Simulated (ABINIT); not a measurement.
# RbCl (Pm-3m): G0W0 with ABINIT, start to end, part 2 of 2

Aim: the G0W0 gap of RbCl (Pm-3m) on LDA, step by step.

ABINIT 10.8.3; LDA and many-body steps on it, plane waves. Known limits of the many-body steps: not at the basis limit; no spin-orbit coupling; coarse k mesh.

So far. Step 2 (Ground state): The gap is indirect, with the least direct gap 0.10 eV higher. Step 3 (Bands along the symmetry lines): The gap is 4.523 eV, as in the run before at this level.

### Step 4. Empty states on the mesh, 2×2×2 mesh, 52 bands

Level of this step: DFT, LDA, plane waves, norm-conserving pseudopotentials (ABINIT).

The sums over transitions need many empty states on a uniform mesh; this step solves for them.

run.abi

```
acell 3*1.0 Angstrom
rprim 
  3.935970510000 0.000000000000 0.000000000000
  0.000000000000 3.935970510000 0.000000000000
  0.000000000000 0.000000000000 3.935970510000
ntypat 2
znucl 37 17
natom 2
typat 1 2
xred 
  0.000000000000 0.000000000000 0.000000000000
  0.500000000000 0.500000000000 0.500000000000
pp_dirpath "pseudos"
pseudos "Rb.upf, Cl.upf"
ecut 24
ngkpt 2 2 2
nshiftk 1
shiftk 0 0 0
kptopt 1
chksymbreak 0
iscf -2
irdden 1
istwfk *1
nband 52
nbdbuf 4
tolwfr 1e-09
nstep 60
prtvol 0
indata_prefix "in"
outdata_prefix "out"
tmpdata_prefix "tmp"
```

Launch:

```sh
$ OMP_NUM_THREADS=1 mpirun -n 4 abinit run.abi > log
```

Numbers of over 12 decimals in the logs are rounded to 6 here.

Output:

```text
.Version 10.8.3 of ABINIT. v10.8.2 released Aug 2026.

 Symmetries : space group Pm -3 m (#221); Bravais cP (primitive cubic)
[... echo of the input left out ...]
== DATASET  1 ==================================================================
-   mpi_nproc: 4, omp_nthreads: 1 (-1 if OMP is not activated)

--- !DatasetInfo
iteration_state: {dtset: 1, }
dimensions: {natom: 2, nkpt: 4, mband: 52, nsppol: 1, nspinor: 1, nspden: 1, mpw: 2360, }
cutoff_energies: {ecut:  24.0, pawecutdg:  -1.0, }
electrons: {nelect:   1.60000000E+01, charge:   0.00000000E+00, occopt:   1.00000000E+00, tsmear:   1.00000000E-02, }

 Real(R)+Recip(G) space primitive vectors, cartesian coordinates (Bohr,Bohr^-1):
 R(1)=  7.4379063  0.0000000  0.0000000  G(1)=  0.1344464  0.0000000  0.0000000
 R(2)=  0.0000000  7.4379063  0.0000000  G(2)=  0.0000000  0.1344464  0.0000000
 R(3)=  0.0000000  0.0000000  7.4379063  G(3)=  0.0000000  0.0000000  0.1344464
 Unit cell volume ucvol=  4.1148320E+02 bohr^3
 Angles (23,13,12)=  9.00000000E+01  9.00000000E+01  9.00000000E+01 degrees

 getcut: wavevector=  0.0000  0.0000  0.0000  ngfft=  36  36  36
         ecut(hartree)=     24.000   => boxcut(ratio)=   2.19473

--- Pseudopotential description ------------------------------------------------
- Rb Generated using ONCVPSP code by D. R. Hamann
- 37.00000   9.00000  180309                  znucl, zion, pspdat
12 -1012 2 -1 2226                            pspcod,pspxc,lmax,lloc,mmax
     nproj     2     2     2
  pspatm : epsatm=   34.43095479
         --- l  ekb(1:nproj) -->
             0    9.016699   -0.508289
             1    3.217695   -0.387021
             2    1.152608   -1.054299
 pspatm: atomic psp has been read  and splines computed

- Cl Generated using ONCVPSP code by D. R. Hamann
- 17.00000   7.00000  180309                  znucl, zion, pspdat
12 -1012 2 -1 1016                            pspcod,pspxc,lmax,lloc,mmax
     nproj     2     2     2
  pspatm : epsatm=    8.88507506
         --- l  ekb(1:nproj) -->
[...]
pspatm: atomic psp has been read  and splines computed

--------------------------------------------------------------------------------

================================================================================
 prteigrs : about to open file out_EIG
 Non-SCF case, kpt    1 (  0.00000  0.00000  0.00000), residuals and eigenvalues=
  1.84E-10  2.17E-10  1.42E-10  3.15E-10  5.61E-10  2.63E-10  4.46E-10  6.47E-10
  3.41E-10  3.39E-10  6.15E-10  7.05E-11  1.31E-10  3.68E-10  1.26E-10  5.29E-10
  1.49E-10  3.40E-10  5.81E-10  1.48E-10  5.37E-10  7.01E-10  6.61E-11  1.09E-10
[...]
2.00E-08  1.76E-08  2.79E-09  2.40E-06
 -9.1673E-01 -4.6998E-01 -3.2537E-01 -3.2537E-01 -3.2537E-01 -2.0484E-02
 -2.0484E-02 -2.0484E-02  1.4930E-01  2.0090E-01  2.0090E-01  3.8104E-01
  3.8104E-01  3.8104E-01  4.8565E-01  4.8565E-01  5.6385E-01  5.6385E-01
[...]
1.2289E+00  1.2364E+00  1.2663E+00  1.2663E+00  1.2663E+00  1.3293E+00
  1.3293E+00  1.3293E+00  1.4523E+00  1.4523E+00  1.4523E+00  1.4858E+00
  1.4858E+00  1.4858E+00  1.4985E+00  1.5827E+00
 prteigrs : prtvol=0 or 1, do not print more k-points.

--- !ResultsGS
iteration_state: {dtset: 1, }
comment   : Summary of ground state results
lattice_vectors:
- [  7.4379063,   0.0000000,   0.0000000, ]
- [  0.0000000,   7.4379063,   0.0000000, ]
- [  0.0000000,   0.0000000,   7.4379063, ]
lattice_lengths: [   7.43791,    7.43791,    7.43791, ]
lattice_angles: [ 90.000,  90.000,  90.000, ] # degrees, (23, 13, 12)
lattice_volume:   4.1148320E+02
convergence: {deltae:  0.000E+00, res2:  0.000E+00, residm:  9.748E-10, diffor:  0.000E+00, }
etotal    :  -4.36502463E+01
entropy   :   0.00000000E+00
fermie    :  -1.69342842E-02
cartesian_stress_tensor: null
pressure_GPa: null
xred      :
- [  0.0000E+00,   0.0000E+00,   0.0000E+00, Rb]
- [  5.0000E-01,   5.0000E-01,   5.0000E-01, Cl]
cartesian_forces: null
force_length_stats: {min: null, max: null, mean: null, }

 Integrated electronic density in atomic spheres:
 ------------------------------------------------
 Atom  Sphere_radius  Integrated_density
[...]
================================================================================

 ----iterations are completed or convergence reached----

 Mean square residual over all n,k,spin=   44.186E-11; max=  97.478E-11
 reduced coordinates (array xred) for    2 atoms
       0.000000000000      0.000000000000      0.000000000000
       0.500000000000      0.500000000000      0.500000000000

 cartesian coordinates (angstrom) at end:
    1      0.000000     0.000000     0.000000
    2      1.967985     1.967985     1.967985
 length scales=  1.889726125908  1.889726125908  1.889726125908 bohr
              =  1.000000000000  1.000000000000  1.000000000000 angstroms
 prteigrs : about to open file out_EIG
 Eigenvalues (hartree) for nkpt=   4  k points:
 kpt#   1, nband= 52, wtk=  0.12500, kpt=  0.0000  0.0000  0.0000 (reduced coord)
[...]
1.03566    1.03566    1.22893    1.22893    1.22893    1.23643    1.26632    1.26632
   1.26632    1.32931    1.32931    1.32931    1.45226    1.45226    1.45226    1.48579
   1.48579    1.48579    1.49847    1.58266
 prteigrs : prtvol=0 or 1, do not print more k-points.

== END DATASET(S) ==============================================================
================================================================================

 -outvars: echo values of variables after computation  --------
            nband          52
             nkpt           4
          spgroup         221
 [... the other variables as echoed above ...]

 Calculation completed.
```

It took 4.8 s on 4 MPI ranks of Arm Neoverse V2, shared host; peak memory 0.25 GiB.

This step gave:

| Property | Result |
| --- | --- |
| gap | 4.523 eV |
| k of the valence top | 0.5, 0.5, 0 |
| k of the conduction bottom | 0, 0, 0 |
| least direct gap | 4.620 eV |
| k points computed | 4 |
| lowest point of the top converged band, above the valence top | 39.18 eV |

On this mesh the gap is 4.523 eV.

### Step 5. Screening, 2×2×2 mesh, 48 bands, screening to 106.1 eV

The RPA dielectric matrix is built and inverted for each q.

This step: RPA screening on LDA, plane waves, norm-conserving pseudopotentials.

run.abi: that of step 4 with these lines changed.

```diff
@@ -20,10 +20,11 @@
 chksymbreak 0
-iscf -2
-irdden 1
 istwfk *1
-nband 52
-nbdbuf 4
-tolwfr 1e-09
-nstep 60
-prtvol 0
+occopt 1
+irdwfk 1
+optdriver 3
+nband 48
+ecuteps 3.9
+inclvkb 2
+awtr 1
+symchi 1
 indata_prefix "in"
```

Output:

```text
.Version 10.8.3 of ABINIT. v10.8.2 released Aug 2026.

 Symmetries : space group Pm -3 m (#221); Bravais cP (primitive cubic)
[... echo of the input left out ...]
== DATASET  1 ==================================================================
-   mpi_nproc: 4, omp_nthreads: 1 (-1 if OMP is not activated)

--- !DatasetInfo
iteration_state: {dtset: 1, }
dimensions: {natom: 2, nkpt: 4, mband: 48, nsppol: 1, nspinor: 1, nspden: 1, mpw: 2360, }
cutoff_energies: {ecut:  24.0, pawecutdg:  -1.0, }
electrons: {nelect:   1.60000000E+01, charge:   0.00000000E+00, occopt:   1.00000000E+00, tsmear:   1.00000000E-02, }

 SCREENING: Calculation of the susceptibility and dielectric matrices

 Based on a program developped by R.W. Godby, V. Olevano, G. Onida, and L. Reining.
 Incorporated in ABINIT by V. Olevano, G.-M. Rignanese, and M. Torrent.
.Using double precision arithmetic ; gwpc =  8

[... cell and pseudopotentials left out ...]
--------------------------------------------------------------------------------

 ==== K-mesh for the wavefunctions ====
 Number of points in the irreducible wedge :     4
[... list of points left out ...]
 Together with 48 symmetry operations and time-reversal symmetry
 yields     8 points in the full Brillouin Zone.

 ==== Q-mesh for the screening function ====
 Number of points in the irreducible wedge :     4
[... list of points left out ...]
 Together with 48 symmetry operations and time-reversal symmetry
 yields     8 points in the full Brillouin Zone.

 setmesh: FFT mesh size selected  =    24x   24x   24
          total number of points  =        13824

 vcoul_init : cutoff-mode = AUXILIARY_FUNCTION
 q-points for optical limit:   1
     1)      0.000010    0.000020    0.000030

- screening: taking advantage of time-reversal symmetry
- Maximum band index for partially occupied states nbvw = 8
- Remaining bands to be divided among processors   nbcw = 40
- Number of bands treated by each node ~10

 Number of electrons calculated from density =   16.0000; Expected =   16.0000
 average of density, n =  0.038884
 r_s =    1.8311
 omega_plasma =   19.0213 [eV]

 calculating chi0 at frequencies [eV] :
  1    0.000000E+00    0.000000E+00
  2    0.000000E+00    1.902127E+01

--------------------------------------------------------------------------------
  q-point number  1        q = ( 0.000000, 0.000000, 0.000000) [r.l.u.]
--------------------------------------------------------------------------------
[... chi0 elements left out ...]
 For q-point:  0.000010 0.000020 0.000030
  dielectric constant =   3.1308
  dielectric constant without local fields =   3.6211

  Average fulfillment of the sum rule on Im[epsilon] for q-point    1 :     60.25  [%]
[... wings left out ...]
  q-point number  2        q = ( 0.500000, 0.000000, 0.000000) [r.l.u.]
--------------------------------------------------------------------------------
[... chi0 elements left out ...]
  Average fulfillment of the sum rule on Im[epsilon] for q-point    2 :     71.97  [%]

 [... 2 further q-points ...]
```

Run time: 2.4 s. Hardware: 4 MPI ranks; peak memory 0.09 GiB.

Numbers from this step:

```yaml
eps_infinity_with_local_fields_on_this_mesh_along_the_program_s_q_direction: 3.131
the_same_without_local_fields: 3.621
plasma_frequency: 19.02 eV
plane_waves_in_the_screening_matrix: 147
```

Local fields lower ε∞ by 14 %. On a Γ-centred mesh this coarse the value itself is usually too large, while a short band sum pulls it down.

### Step 6. Self-energy, 2×2×2 mesh, 48 bands, screening to 106.1 eV

The self-energy is evaluated for the states that the input lists, and the levels follow from it, in one-shot runs by the linearised quasiparticle equation.

This step: G0W0 on LDA, plane waves, norm-conserving pseudopotentials.

run.abi: that of step 5 with these lines changed.

```diff
@@ -23,8 +23,17 @@
 irdwfk 1
-optdriver 3
+optdriver 4
 nband 48
+gwcalctyp 0
+ecutsigx 24
+symsigma 1
+nkptgw 2
+kptgw 
+  0.5000000000 0.5000000000 0.0000000000
+  0.0000000000 0.0000000000 0.0000000000
+bdgw 
+  6 10
+  6 11
 ecuteps 3.9
-inclvkb 2
-awtr 1
-symchi 1
+irdscr 1
+ppmodel 1
 indata_prefix "in"
```

Output:

```text
.Version 10.8.3 of ABINIT. v10.8.2 released Aug 2026.

 Symmetries : space group Pm -3 m (#221); Bravais cP (primitive cubic)
[... echo of the input left out ...]
== DATASET  1 ==================================================================
-   mpi_nproc: 4, omp_nthreads: 1 (-1 if OMP is not activated)

--- !DatasetInfo
iteration_state: {dtset: 1, }
dimensions: {natom: 2, nkpt: 4, mband: 48, nsppol: 1, nspinor: 1, nspden: 1, mpw: 2360, }
cutoff_energies: {ecut:  24.0, pawecutdg:  -1.0, }
electrons: {nelect:   1.60000000E+01, charge:   0.00000000E+00, occopt:   1.00000000E+00, tsmear:   1.00000000E-02, }

 SIGMA: Calculation of the GW corrections

 Based on a program developped by R.W. Godby, V. Olevano, G. Onida, and L. Reining.
 Incorporated in ABINIT by V. Olevano, G.-M. Rignanese, and M. Torrent.
.Using double precision arithmetic ; gwpc =  8

[... cell and pseudopotentials left out ...]
--------------------------------------------------------------------------------

 ==== K-mesh for the wavefunctions ====
 Number of points in the irreducible wedge :     4
[... list of points left out ...]
 Together with 48 symmetry operations and time-reversal symmetry
 yields     8 points in the full Brillouin Zone.

 ==== Q-mesh for screening function ====
 Number of points in the irreducible wedge :     4
[... list of points left out ...]
 Together with 48 symmetry operations and time-reversal symmetry
 yields     8 points in the full Brillouin Zone.

 vcoul_init : cutoff-mode = AUXILIARY_FUNCTION
 q-points for optical limit:   1
     1)      0.000010    0.000020    0.000030
 setmesh: FFT mesh size selected  =    36x   36x   36
          total number of points  =        46656

 Number of electrons calculated from density =   16.0000; Expected =   16.0000
 average of density, n =  0.038884
 r_s =    1.8311
 omega_plasma =   19.0213 [eV]

 === KS Band Gaps ===
  >>>> For spin  1
   Minimum direct gap =   4.6201 [eV], located at k-point      :   0.0000  0.0000  0.0000
   Fundamental gap    =   4.5235 [eV], Top of valence bands at :   0.5000  0.5000  0.0000
                                       Bottom of conduction at :   0.0000  0.0000  0.0000
 SIGMA fundamental parameters:
 PLASMON POLE MODEL  1
 number of plane-waves for SigmaX                 2325
 number of plane-waves for SigmaC and W            147
 number of plane-waves for wavefunctions          2325
 number of bands                                    48
 number of independent spin polarizations            1
 number of spinorial components                      1
 number of k-points in IBZ                           4
 number of q-points in IBZ                           4
 number of symmetry operations                      48
 number of k-points in BZ                            8
 number of q-points in BZ                            8
 number of frequencies for dSigma/dE                 9
 frequency step for dSigma/dE [eV]                0.25
 number of omega for Sigma on real axis              0
 max omega for Sigma on real axis  [eV]           0.00
 zcut for avoiding poles [eV]                     0.10

 EPSILON^-1 parameters (SCR file):
 dimension of the eps^-1 matrix on file            147
 dimension of the eps^-1 matrix used               147
 number of plane-waves for wavefunctions          2325
 number of bands                                    48
 number of q-points in IBZ                           4
 number of frequencies                               2
 number of real frequencies                          1
 number of imag frequencies                          1

 matrix elements of self-energy operator (all in [eV])

 Perturbative Calculation

--- !SelfEnergy_ee
iteration_state: {dtset: 1, }
kpoint     : [   0.500,    0.500,    0.000, ]
spin       : 1
KS_gap     :    5.838
QP_gap     :    8.713
Delta_QP_KS:    2.876
data: !SigmaeeData |
     Band     E0 <VxcDFT>   SigX SigC(E0)      Z dSigC/dE  Sig(E)    E-E0       E
        6  -1.325 -13.412 -17.767   2.692   0.802  -0.247 -14.745  -1.334  -2.658
        7  -1.325 -13.412 -17.767   2.692   0.802  -0.247 -14.745  -1.334  -2.658
        8  -0.461 -14.135 -18.527   2.763   0.801  -0.248 -15.440  -1.305  -1.766
        9   5.377  -8.187  -3.322  -3.034   0.858  -0.166  -6.616   1.570   6.947
       10   6.177  -8.822  -3.834  -3.003   0.856  -0.168  -7.122   1.700   7.877

--- !SelfEnergy_ee
iteration_state: {dtset: 1, }
kpoint     : [   0.000,    0.000,    0.000, ]
spin       : 1
KS_gap     :    4.620
QP_gap     :    7.349
Delta_QP_KS:    2.729
data: !SigmaeeData |
     Band     E0 <VxcDFT>   SigX SigC(E0)      Z dSigC/dE  Sig(E)    E-E0       E
        6  -0.557 -14.071 -18.435   2.742   0.802  -0.247 -15.372  -1.300  -1.858
        7  -0.557 -14.071 -18.435   2.742   0.802  -0.247 -15.372  -1.300  -1.858
        8  -0.557 -14.071 -18.435   2.742   0.802  -0.247 -15.372  -1.300  -1.858
        9   4.063  -8.425  -3.597  -3.158   0.855  -0.169  -6.997   1.429   5.491
       10   5.467  -8.181  -3.334  -2.961   0.858  -0.165  -6.563   1.618   7.085
       11   5.467  -8.181  -3.334  -2.961   0.858  -0.165  -6.563   1.618   7.085

== END DATASET(S) ==============================================================
================================================================================

 -outvars: echo values of variables after computation  --------
           etotal      0.0000000000E+00
            nband          48
             nkpt           4
          spgroup         221
 [... the other variables as echoed above ...]

 Calculation completed.
```

Wall time 2.7 s (4 MPI ranks); peak memory 0.11 GiB; 10 s of CPU time.

This step gave:

```
G0W0 gap on the points computed              : 7.257 eV
starting gap on the mesh                     : 4.523 eV
k of the valence top                         : 0.5, 0.5, 0
k of the conduction bottom                   : 0, 0, 0
Z at the valence top                         : 0.801
Z at the conduction bottom                   : 0.855
least direct G0W0 gap on the computed points : 7.349 eV
```

The gap on the mesh goes from 4.52 eV to 7.26 eV, a correction of +2.73 eV.

Limits: finite bands, cutoff and mesh; no spin-orbit coupling; coarse k mesh. v1 is the top filled band, c1 the lowest empty one. Levels before and after the correction, in eV, zero at the valence-band top of each column:

```tsv
	conduction bottom	valence top
Kohn-Sham	4.52	0.00
G0W0	7.26	0.00
```

```tsv
	level	energy (eV)
Kohn-Sham	(0.5 0.5 0) v3-v2	-0.864
Kohn-Sham	(0.5 0.5 0) v1	0.000
Kohn-Sham	(0.5 0.5 0) c1	5.837
Kohn-Sham	(0.5 0.5 0) c2	6.638
Kohn-Sham	Γ v3-v1	-0.097
Kohn-Sham	Γ c1	4.523
Kohn-Sham	Γ c2-c3	5.927
G0W0	(0.5 0.5 0) v3-v2	-0.892
G0W0	(0.5 0.5 0) v1	0.000
G0W0	(0.5 0.5 0) c1	8.713
G0W0	(0.5 0.5 0) c2	9.643
G0W0	Γ v3-v1	-0.092
G0W0	Γ c1	7.257
G0W0	Γ c2-c3	8.851
```

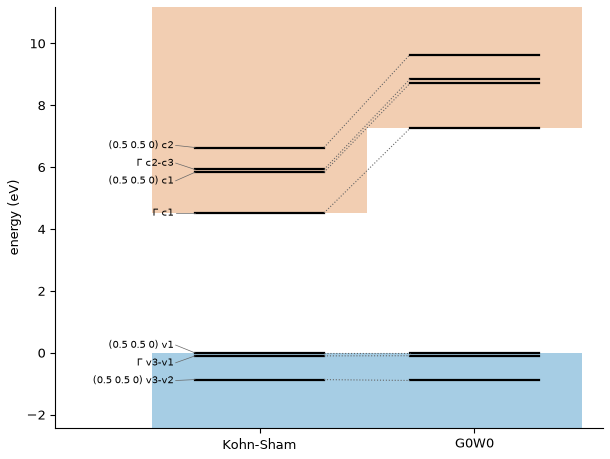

Levels before and after the correction. Shaded: valence and conduction bands.

### Step 7. Where the time went

Times are wall times on 4 MPI ranks of Arm Neoverse V2, shared host, good to a factor of about two.

```tsv
step	time	share	memory (GiB)
ground state	5.1 s	23 %	0.27
bands along the symmetry lines	7.2 s	32 %	0.26
empty states on the mesh	4.8 s	22 %	0.25
screening	2.4 s	11 %	0.09
self-energy	2.7 s	12 %	0.11
```

### Step 8. Outcome

| Quantity | Value |
| --- | --- |
| LDA gap | 4.52 eV, indirect |
| G0W0 gap on the mesh | 7.26 eV |
| GW settings | 2×2×2 mesh, 48 bands, screening to 106.1 eV, Godby-Needs plasmon pole |
| known limits | not at the basis limit; no spin-orbit coupling; coarse k mesh |

In words: G0W0 moves the gap on the mesh from 4.52 eV to 7.26 eV (+2.73 eV), with Z of 0.80 and 0.85 at the edges. Local fields lower the RPA ε∞ on this mesh from 3.62 to 3.13; a Γ-centred mesh this coarse tends to raise both, most where the direct gap is narrow, while a short band sum lowers them. Only 2 of the mesh's irreducible points were corrected, so a valley elsewhere could overtake. Bands and cutoff are finite, so the gap is not at the basis limit. The miss can reach some tenths of an eV and take either sign; the mesh is an error of its own. In the G0W0 run levels were corrected at 2 k points alone, so a gap called «on the mesh» is the least over those, and an edge elsewhere would be missed. The 2×2×2 mesh is coarse for this cell, which bears on the long-range parts of exchange and screening. The many-body steps are scalar-relativistic: spin-orbit coupling is not in them.

[Paths, hosts, dates, memory and timing lines, banners, echoed tables and standing remarks are left out of the program output.]

[Logs are printed without paths, hosts, clocks, repeated set-up lines and the standing remarks that a program may print on its own settings, such as how far it seeks lower states.]

[Runs of the session that timed out or met a known fault of the program may be left out.]

[Hosts, paths, dates, database ids (printed as entryN), source tags and the programs' standing remarks are cut or masked in the printed files.]

[G0W0 gaps are taken among the corrected bands and points alone; a level outside them can change the order at an edge.]

[Where the unnamed code stands beside ABINIT at settings called matched, ABINIT's density can come from a denser mesh and the files from another edition; pairs whose starting gaps differed by over 0.03 eV were left out, so agreement reads better than it is.]
